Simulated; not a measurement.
# How BeS (F-43m) expands on warming

Aim: the lattice, expansion, heat capacity and bulk modulus of BeS as it warms.

What experiment has found for this phase:
- heat capacity C_P per formula unit 34.2 J/mol/K and bulk modulus 105 GPa near room temperature (given in “High-Throughput Prediction of Finite-Temperature Properties using the Quasi-Harmonic Approximation”, 2016, arXiv:1603.06924)

Main program and level: unnamed code; DFT LDA, scalar-relativistic, plane waves, PAW.

The database entry behind the starting cell differs from later determinations by our own check (0.1 to 0.3 % short, probably kX units), so it need not match the best structure at ambient conditions.

## 1. The starting structure

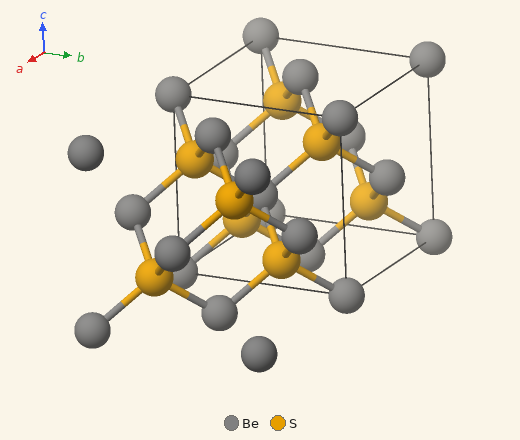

The starting structure, seen slightly off an axis (beryllium grey, sulfur orange). 2×1×1 cells are drawn. This picture shows the conventional cell, with its axes. Bonds to atoms that aren't drawn are left out. Some periodic images of atoms are drawn too.

## 2. A first coarse run

Before spending time, one coarse run tells the gap and the pressure of the starting cell.

input.yaml

```yaml
crystal:
  lattice:
    - [0.0, 2.425, 2.425]
    - [2.425, 0.0, 2.425]
    - [2.425, 2.425, 0.0]
  atoms:
    - { symbol: Be, position: [0.0, 0.0, 0.0] }
    - { symbol: S, position: [0.25, 0.25, 0.25] }
kpoints:
  mp_grid: { grid: [6, 6, 6] }
hamiltonian:
  xc: lda
scf:
  occupations: { method: gaussian, width: 0.1 }
output:
  forces: true
  stress: true
  eigenvalues: true
```

Launch:

```
dft run input.yaml --threads 4 --pin off --max-ram 16384MiB --backend cpu --events-out ev --progress --plain --runs-dir out
```

Numbers of over 12 decimals in the logs are rounded to 6 here.

The log of the run:

```text
Engine: dft, x86_64-unknown-linux-gnu
Pseudopotentials: kind: paw
Pseudopotential: Be, paw, valence charge 2, recommended cutoff 420 eV (normal), Be.paw
Pseudopotential: S, paw, valence charge 6, recommended cutoff 420 eV (normal), S.paw
Functional definition: SPW92
  exchange = slater_x
  correlation = pw_c
Crystal: 2 atoms, lattice volume = 28.521 Å³
Basis set: ecut = 420 eV, 537 PW (Γ)
Bands: 8, of which v1, the nominal top of the filled ones, is band 4 counted from 1 (3 counted from 0)
Symmetry: 24 space group operations
Space group: F-43m (ITA 216), of the structure as read, at distance tolerance 3.1e-5 Å
k-points: 16 of 216 (time reversal used)
Non-local potential: Be, projectors of the file, l = 0: 2, l = 1: 2, l = 2: 1
Non-local potential: S, projectors of the file, l = 0: 2, l = 1: 2, l = 2: 2
PAW form: soft (Blöchl's): semilocal exchange-correlation on the pseudo side does not see the compensation charge
PAW frozen core: Be, regenerated for the run's functional, and the local potential with it (the file was generated under x = pbe(κ = 0.804, μ = 0.219515), c = pbe(β = 0.066725))
PAW frozen core: S, regenerated for the run's functional, and the local potential with it (the file was generated under x = pbe(κ = 0.804, μ = 0.219515), c = pbe(β = 0.066725))
PAW one-centre angular grid: Be, 110 points (default); XC on 64 Gauss nodes
PAW one-centre angular grid: S, 110 points (default); XC on 64 Gauss nodes
Initial density: superposition of atomic densities (neutral atoms: chi_scale 0, normalization atom), corrected by the library's trained network
Initial wavefunctions: pseudopotential atomic-orbital guess
Functional: x = slater, c = lda
SCF iter   1: F=—  HF=-960.007334 eV  |F-HF|=—  |Δ(HF+E_count)|=         —  Δρ=4.47e-3  dr2=3.51e-3  ethr=1.77e-3  ⟨swp⟩=5.1  Hψ=1047  notcnv=0
preconditioner: auto → none  [insulator: Δε(μ)=2.871 eV  Ē_g=12.642 eV  σ=0.100 eV  W_gap=1.00  n_scr=0 (ndim 8)  ℏωp=19.7 eV  f_vac=0.000  D(μ)=0.00/eV (n_scr^D=0)  ε∞_Penn≈3.4]
SCF iter   2: F=—  HF=-960.006538 eV  |F-HF|=—  |Δ(HF+E_count)|=   7.96e-4  Δρ=2.14e-3  dr2=7.37e-4  ethr=4.39e-5  ⟨swp⟩=1.0  Hψ=256  notcnv=0
SCF iter   3: F=—  HF=-960.006380 eV  |F-HF|=—  |Δ(HF+E_count)|=   1.58e-4  Δρ=2.99e-4  dr2=3.30e-5  ethr=9.21e-6  ⟨swp⟩=1.1  Hψ=133  notcnv=0
SCF iter   4: F=—  HF=-960.006369 eV  |F-HF|=—  |Δ(HF+E_count)|=   1.11e-5  Δρ=5.04e-5  dr2=7.39e-7  ethr=4.13e-7  ⟨swp⟩=2.2  Hψ=181  notcnv=0
iter 5 did not close the SCF: its close was put off for the readings that it lacked (scf_convergence_deferred on its scf_iter line)
SCF iter   5: F=-960.006369 eV  HF=-960.006369 eV  |F-HF|=5.68e-8  |Δ(HF+E_count)|=   7.88e-8  Δρ=1.59e-5  dr2=8.92e-8  ethr=9.24e-9  ⟨swp⟩=2.6  Hψ=194  notcnv=0
SCF iter   6: F=-960.006369 eV  HF=-960.006369 eV  |F-HF|=4.40e-9  |Δ(HF+E_count)|=   2.54e-8  Δρ=4.00e-6  dr2=6.13e-9  ethr=1.12e-9  ⟨swp⟩=2.6  Hψ=454  notcnv=0
SCF 1 converged in 6 iterations: F = -960.006369 eV  dr2 = 6.13e-9
  greatest PAW one-centre occupation: 0.837 electrons in one spin orbital (limit 2), on the S atom at site 1 (counted from 0), in its partial waves of l = 0
SCF converged after 6 iterations
Free energy (F): -960.006369 eV
Harris-Foulkes:  -960.006369 eV  (|F-HF|=4.40e-9)
Internal energy: -960.006369 eV  (E = F + TS)
E sigma→0 (E₀):  -960.006369 eV
Fermi energy:    6.614925 eV
--- Per-component energies (eV) ---
  E_band       = 0.001281
  E_kinetic    = 128.637840
  E_local      = -116.953555  (includes V_loc(G=0)·N_el)
  E_nonlocal   = 33.929894
  E_hartree    = 35.332243
  E_xc         = -116.329262
  E_vxc        = -109.199067  (∫ρ·V_xc dr)
  E_paw        = -623.986626  (= ΣΔE_a)
  E_vpaw       = -7.078790  (= ΣTr[D̂ρ^β])
  E_aug_tail   = 0.000001  (compensation charges beyond the density's cutoff)
  E_ewald      = -300.820390
  E_core_change = 0.183485  (= ΣΔE_core)
  E_smearing   = -0.000000  (= −TS)
  E_closure    = 0.000000  (closes the sum)
  Σ components = -960.006369   (vs F -960.006369, Δ=0.00e0)
--- Forces (eV/Å), atoms counted from 1 ---
  atom   1  Be     0.00000000    -0.00000000    -0.00000000
  atom   2  S      0.00000000    -0.00000000    -0.00000000
  max |Σ_I F_I| component: 3.61e-16 eV/Å
--- Stress (GPa, compression-positive) ---
       -3.161836      -0.000000      -0.000000
        0.000000      -3.161836       0.000000
       -0.000000       0.000000      -3.161836
  P = ⅓ Tr σ = -3.1618 GPa (-31.618 kbar)
--- Band table (eV; the first three rows and the last of 16) ---
  k-point 0: bands = ["-8.5027", "5.1667", "5.1667", "5.1667", "10.6828", "10.6828", "10.6828", "10.8232"]
  k-point 1: bands = ["-8.1903", "3.2507", "4.8350", "4.8350", "10.5729", "11.2486", "11.2486", "12.8577"]
  k-point 2: bands = ["-7.4081", "0.5612", "4.3266", "4.3266", "10.5278", "11.6695", "11.6695", "15.3213"]
  k-point 15: bands = ["-6.2877", "0.5509", "1.7096", "1.9171", "10.1260", "11.6791", "14.9908", "15.4771"]
```

Wall time 0.22 s (4 threads of Intel Xeon Platinum 8375C at 2.90GHz (Ice Lake), shared host); peak memory 0.32 GiB.

A gap read on the k-mesh alone can miss the band edges.

This step gave:

```yaml
pressure: -3.162 GPa
gap_on_the_k_mesh: 2.896 eV
volume_per_atom: 14.26 Å³
```

The start is under -3.2 GPa at this level and looks like an insulator or semiconductor on this mesh.

## 3. Finding the static equilibrium

Phonons are second derivatives about a minimum, so cell and atoms are relaxed first, inside the symmetry of the start.

input.yaml, the sections that differ from step 2:

```yaml
kpoints:
  mp_grid: { grid: [8, 8, 8] }
scf:
  occupations: { method: gaussian, width: 0.02 }
relax:
  adjacent_minimum: "off"
  f_tol: 0.005
  max_steps: 80
  cell: { stress_tol: 0.05 }
# crystal, hamiltonian, output: as in step 2
```

The log of the run:

```text
[...]
Crystal: 2 atoms, lattice volume = 28.521 Å³
Basis set: ecut = 420 eV, 537 PW (Γ)
Bands: 8, of which v1, the nominal top of the filled ones, is band 4 counted from 1 (3 counted from 0)
Symmetry: 24 space group operations
[...]
k-points: 29 of 512 (time reversal used)
[...]
SCF iter   1: F=—  HF=-960.010334 eV  |F-HF|=—  |Δ(HF+E_count)|=         —  Δρ=4.52e-3  dr2=3.64e-3  ethr=1.77e-3  ⟨swp⟩=5.6  Hψ=1935  notcnv=0
[...]
SCF iter   6: F=-960.009289 eV  HF=-960.009289 eV  |F-HF|=6.12e-9  |Δ(HF+E_count)|=   1.69e-8  Δρ=4.45e-6  dr2=8.15e-9  ethr=8.21e-10  ⟨swp⟩=2.9  Hψ=812  notcnv=0
SCF 1 converged in 6 iterations: F = -960.009289 eV  dr2 = 8.15e-9
[...]
relax step   1: F+E_penalty+E_count = -960.00928947 eV  Δ(F+E_penalty+E_count) = +0.000e0 eV  max|allowed force component| = 1.492e-16 eV/Å  Δτ_max = 0.0000 Å  P = -3.201 GPa  Ω = 28.521 Å³  (6 SCF iters, dr2 threshold 1.00e-7 eV, accepted)
Crystal: 2 atoms, lattice volume = 27.976 Å³
[...]
iter 1 solved again at ethr=1.28e-5 eV; its pass at ethr=3.10e-3 eV (dr2=1.02e-3 eV) is discarded
[...]
SCF iter   4: F=-960.017209 eV  HF=-960.017209 eV  |F-HF|=7.74e-9  |Δ(HF+E_count)|=   3.31e-7  Δρ=2.85e-5  dr2=1.35e-7  ethr=2.50e-9  ⟨swp⟩=5.7  Hψ=1217  notcnv=0
SCF 2 converged in 4 iterations: F = -960.017209 eV  dr2 = 1.35e-7
relax step   2: F+E_penalty+E_count = -960.01720901 eV  Δ(F+E_penalty+E_count) = -7.920e-3 eV  max|allowed force component| = 5.435e-17 eV/Å  Δτ_max = 0.0000 Å  P = -1.398 GPa  Ω = 27.976 Å³  energy of the carried Pulay correction = +4.439e-5 eV  (4 SCF iters, dr2 threshold 2.00e-7 eV, accepted)
Crystal: 2 atoms, lattice volume = 27.567 Å³
[...]
SCF iter   4: F=-960.018961 eV  HF=-960.018961 eV  |F-HF|=6.72e-9  |Δ(HF+E_count)|=   1.52e-7  Δρ=2.17e-5  dr2=7.89e-8  ethr=2.50e-9  ⟨swp⟩=5.2  Hψ=1197  notcnv=0
SCF 3 converged in 4 iterations: F = -960.018961 eV  dr2 = 7.89e-8
[...]
relax step   3: F+E_penalty+E_count = -960.01896112 eV  Δ(F+E_penalty+E_count) = -1.752e-3 eV  max|allowed force component| = 7.055e-17 eV/Å  Δτ_max = 0.0000 Å  P = +0.068 GPa  Ω = 27.567 Å³  energy of the carried Pulay correction = +7.820e-5 eV  (4 SCF iters, dr2 threshold 2.00e-7 eV, accepted)
[...]
relax step   4: F+E_penalty+E_count = -960.01896339 eV  Δ(F+E_penalty+E_count) = -2.271e-6 eV  max|allowed force component| = 3.469e-17 eV/Å  Δτ_max = 0.0000 Å  P = -0.002 GPa  Ω = 27.586 Å³  energy of the carried Pulay correction = +7.665e-5 eV  (3 SCF iters, dr2 threshold 1.15e-8 eV, accepted)
[...]
SCF iter   1: F=—  HF=-960.018889 eV  |F-HF|=—  |Δ(HF+E_count)|=         —  Δρ=2.08e-5  dr2=1.48e-8  ethr=7.82e-7  ⟨swp⟩=2.4  Hψ=2558  notcnv=0
eigensolver tolerance schedule: the retry pair's looser diagonalisation over-reported the residual by 4214.77 of it (diagonalisation noise at an unbounded share of the residual, at the tolerance the schedule requests for it); recorded, not acted on — ethr = c·dr2/N_el stays at c = 1.0e-1
[...]
SCF iter   2: F=—  HF=-960.018890 eV  |F-HF|=—  |Δ(HF+E_count)|=   1.93e-7  Δρ=1.07e-5  dr2=3.31e-9  ethr=1.86e-10  ⟨swp⟩=2.4  Hψ=358  notcnv=0
[...]
SCF iter   4: F=-960.018890 eV  HF=-960.018890 eV  |F-HF|=6.82e-12  |Δ(HF+E_count)|=  1.14e-10  Δρ=1.95e-7  dr2=1.04e-11  ethr=1.00e-12  ⟨swp⟩=4.0  Hψ=1011  notcnv=0
SCF 5 converged in 4 iterations: F = -960.018890 eV  dr2 = 1.04e-11
relax step   5: F+E_penalty+E_count = -960.01888968 eV  Δ(F+E_penalty+E_count) = +7.371e-5 eV  max|allowed force component| = 7.748e-17 eV/Å  Δτ_max = 0.0000 Å  P = -0.003 GPa  Ω = 27.586 Å³  stress off target by 3.35e-3 GPa  SCF on the basis re-selected at this cell (its energy is not comparable with the rows above)  (4 SCF iters)
basis re-selected at this cell: Δ(F+E_penalty+E_count) = +7.371e-5 eV, ΔP = -0.002 GPa vs the last step (what re-selecting the basis moved, of the pressure what is left beyond the Pulay correction that the steps carried, after the strain that the cell walked since its last selection, with what the two solves' SCF thresholds leave and, on support functions, any second-order correction that the steps lacked; it is no m [...]
SCF converged after 4 iterations
Free energy (F): -960.018890 eV
[...]
Internal energy: -960.018890 eV  (E = F + TS)
E sigma→0 (E₀):  -960.018890 eV
Fermi energy:    6.966589 eV
[...]
--- Stress (GPa, compression-positive) ---
       -0.003350      -0.000000      -0.000000
       -0.000000      -0.003350       0.000000
       -0.000000       0.000000      -0.003350
  P = ⅓ Tr σ = -0.0034 GPa (-0.034 kbar)
--- Band table (eV; the first three rows and the last of 29) ---
[...]
--- Relaxed structure (4 steps of the walk, 4 accepted, 1 SCFs on fresh bases) ---
  F+E_penalty+E_count = -960.01888968 eV   max|allowed force component| = 7.748e-17 eV/Å   (the final SCF, on the basis selected at the relaxed cell)
  cell:  # Å, volume = 27.5859 Å³
    - [0, 2.398201, 2.398201]
    - [2.398201, 0, 2.398201]
    - [2.398201, 2.398201, 0]
  atoms:
    - { symbol: Be, position: [0, 0, 0] }
    - { symbol: S, position: [0.25, 0.25, 0.25] }
```

Run time: 1.2 s. Hardware: 4 threads; peak memory 0.36 GiB.

The steps of the relaxation:

```csv
step,energy less that of the first step (eV),largest force component (eV/Å),pressure (GPa),volume (Å³)
1,0.0000,0.0000,-3.20,28.52
2,-0.0079,0.0000,-1.40,27.98
3,-0.0097,0.0000,0.07,27.57
4,-0.0097,0.0000,0.00,27.59
5*,-0.0096,0.0000,0.00,27.59
```

Relaxation steps marked * repeat the geometry before them on a plane-wave basis chosen anew for their cell, so energy and pressure can jump there.

Forces are held to the 24 operations that the run works with; a distortion that breaks them can't arise in this run.

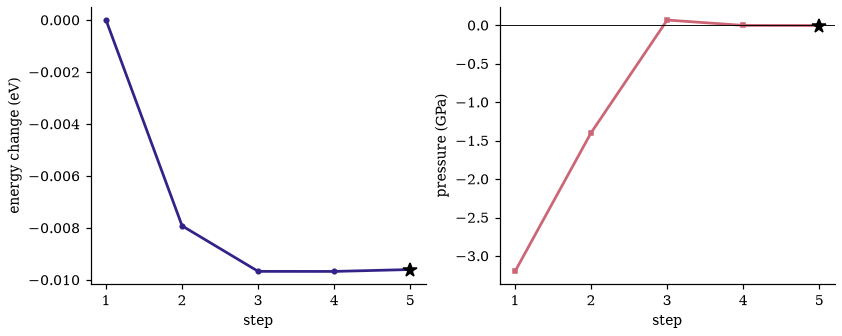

Energy and pressure along the relaxation. Stars mark steps on a basis chosen anew.

```csv
"conventional cell, symmetrised",before,after,change
a (Å),4.850,4.796,-1.1 %
b (Å),4.850,4.796,-1.1 %
c (Å),4.850,4.796,-1.1 %
volume (Å³/atom),14.26,13.79,-3.3 %
```

Final coordinates:

```
Be S
1.0
     0.00000    2.39820    2.39820
     2.39820    0.00000    2.39820
     2.39820    2.39820    0.00000
Be S
1 1
Direct
  0.00000 0.00000 0.00000
  0.25000 0.25000 0.25000
```

This step gave:

```
pressure          : -0.003350 GPa
gap on the k-mesh : 2.825 eV
volume per atom   : 13.79 Å³
```

The relaxation ends with a pressure of 0.00 GPa.

## 4. Relaxing to small residual forces and stress

The relaxation is repeated with tighter thresholds on force and stress, since phonons are sensitive to what is left; a change of mesh or smearing in the input moves the cell too.

input.yaml, the sections that differ from step 3:

```yaml
crystal:
  lattice:
    - [0.0, 2.3982014681, 2.3982014681]
    - [2.3982014681, 0.0, 2.3982014681]
    - [2.3982014681, 2.3982014681, 0.0]
  atoms:
    - { symbol: Be, position: [0.0, 0.0, 0.0] }
    - { symbol: S, position: [0.25, 0.25, 0.25] }
scf:
  occupations: { method: fixed }
relax:
  adjacent_minimum: "off"
  f_tol: 0.001
  max_steps: 60
  cell: { stress_tol: 0.01 }
# kpoints, hamiltonian, output: as in step 3
```

The log of the run:

```text
[...]
Crystal: 2 atoms, lattice volume = 27.586 Å³
Basis set: ecut = 420 eV, 537 PW (Γ)
Bands: 8, of which v1, the nominal top of the filled ones, is band 4 counted from 1 (3 counted from 0)
Symmetry: 24 space group operations
[...]
k-points: 29 of 512 (time reversal used)
[...]
P = ⅓ Tr σ = -0.0033 GPa (-0.033 kbar)
--- Band table (eV; the first three rows and the last of 29) ---
[...]
--- Relaxed structure (1 steps of the walk, 1 accepted, 1 SCFs on fresh bases) ---
[...]
cell:  # Å, volume = 27.5859 Å³
    - [0.0, 2.3982014681, 2.3982014681]
    - [2.3982014681, 0.0, 2.3982014681]
    - [2.3982014681, 2.3982014681, 0.0]
  atoms:
    - { symbol: Be, position: [0.0, 0.0, 0.0] }
    - { symbol: S, position: [0.25, 0.25, 0.25] }
[key lines of the parts left out:]
SCF converged after 5 iterations
Free energy (F): -960.018890 eV
Fermi energy:    5.554331 eV
```

The job ended after 0.51 s (4 threads; peak memory 0.35 GiB; 1.5 s of CPU time).

Little changed from the start: no atom moved by 0.005 Å and no cell edge by 0.1 %.

This step gave:

* pressure: -0.003347 GPa

The residual pressure is -0.0033 GPa, small enough for phonons.

(Continued in part 2 of 3.)

[Logs are printed without paths, hosts, clocks, repeated set-up lines and the standing remarks that a program may print on its own settings, such as how far it seeks lower states.]

[Hosts, paths, dates, database ids (printed as entryN), source tags and the programs' standing remarks are cut or masked in the printed files.]

[A step with changed settings may run another functional than the one named; its input shows which.]
